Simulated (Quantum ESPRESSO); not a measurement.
# CaO (Lime): heat capacity C_V against temperature, fitted and tested on a withheld row

System: CaO (Lime), 1 Ca and 1 O in the cell, space group Fm-3m. Cell as run: a = 3.326, b = 3.326, c = 3.326 Å, angles 60.0, 60.0, 60.0°, 2 atoms. From the study “CaO (Lime): phonons by linear response”.

Method: DFT LDA, scalar-relativistic, plane waves, PseudoDojo norm-conserving pseudopotentials (Quantum ESPRESSO 7.5). Settings shared by all rows: cutoff 92 Ry, 8×8×8 k-mesh, fixed occupations, 4×4×4 q-mesh, acoustic sum rule “simple”, DOS mesh 17×17×17. These are harmonic frequencies at zero temperature: anharmonic shifts and linewidths and thermal expansion are left out.

Harmonic thermodynamic functions per atom, summed over the density of states scaled to three modes an atom; melting is ignored.

Computed values, one withheld:

| temperature (K) | heat capacity C_V (J/mol-atom/K) |
| --- | --- |
| 0 | 0.00 |
| 50 | 1.34 |
| 100 | 7.55 |
| 200 | 17.03 |
| 300 | 20.82 |
| 400 | 22.47 |
| 500 | ? |
| 600 | 23.79 |
| 700 | 24.09 |
| 800 | 24.28 |
| 900 | 24.42 |
| 1000 | 24.52 |

What heat capacity C_V should the row at temperature = 500 K hold? Fit a suitable law to the other rows.

**Law.** At high temperature the harmonic heat capacity approaches 3R as C_V = 3R (1 − Θ²/20T² + b/T⁴), a parabola in 1/T², with Θ the second-moment Debye temperature. Only rows above 0.85 × 3R are used. In symbols, C_V = c0 + c1 w + c2 w², w = 10⁴/T², with heat capacity C_V in J/mol-atom/K.

**Fit.** Least squares on 6 rows gives c0 = 24.9435, c1 = -43.0885 and c2 = 56.2068.

```
temperature (K)         w  computed     fit  computed − fit
            400    0.0625     22.47  22.470           0.000
            600  0.027778     23.79  23.790           0.000
            700  0.020408     24.09  24.088           0.002
            800  0.015625     24.28  24.284          -0.004
            900  0.012346     24.42  24.420           0.000
           1000      0.01     24.52  24.518           0.002
```

The intercept, 24.94, stands against 3R = 24.94 J/(mol K). From the linear term, Θ = √(−20 × 10⁴ c1 / c0) = 588 K.

**Prediction.** At temperature = 500 K, w = 0.04, so the law predicts 23.310 J/mol-atom/K. The computed value is 23.31 J/mol-atom/K, within one unit of its last digit of the prediction. The row lies between fitted rows, so this is an interpolation. The miss is of the size of the rounding of the printed values.

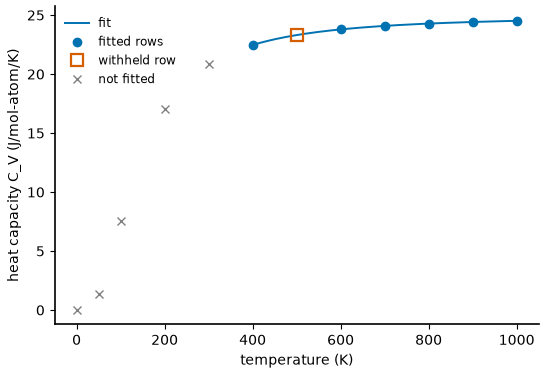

The rows, the fitted law and the withheld row.

Wall times in the study that this comes from, which may hold more runs than are used here (LDA, CaO, 2 atoms, k-mesh 8×8×8, cutoff 92 Ry), on shared hosts:

| program | run | q-mesh | hardware | wall time |
| --- | --- | --- | --- | --- |
| Quantum ESPRESSO's pw.x | SCF | – | 4 MPI ranks of Arm Neoverse V2 | 5.9 s |
| Quantum ESPRESSO's ph.x | phonons by linear response | 4×4×4 | 4 MPI ranks of Arm Neoverse V2 | 26 min |
| Quantum ESPRESSO's matdyn.x | phonon density of states | 4×4×4 | 1 thread of Arm Neoverse V2 | 5.5 s |

Each time is that of one step. Some steps read the files of earlier runs, which need not all be listed here.

[Host names and launcher messages were left out of these logs when they were recorded.]

[Logs are printed without paths, hosts, clocks, repeated set-up lines and the standing remarks that a program may print on its own settings, such as how far it seeks lower states.]

[Hosts, paths, dates, database ids (printed as entryN), source tags and the programs' standing remarks are cut or masked in the printed files.]
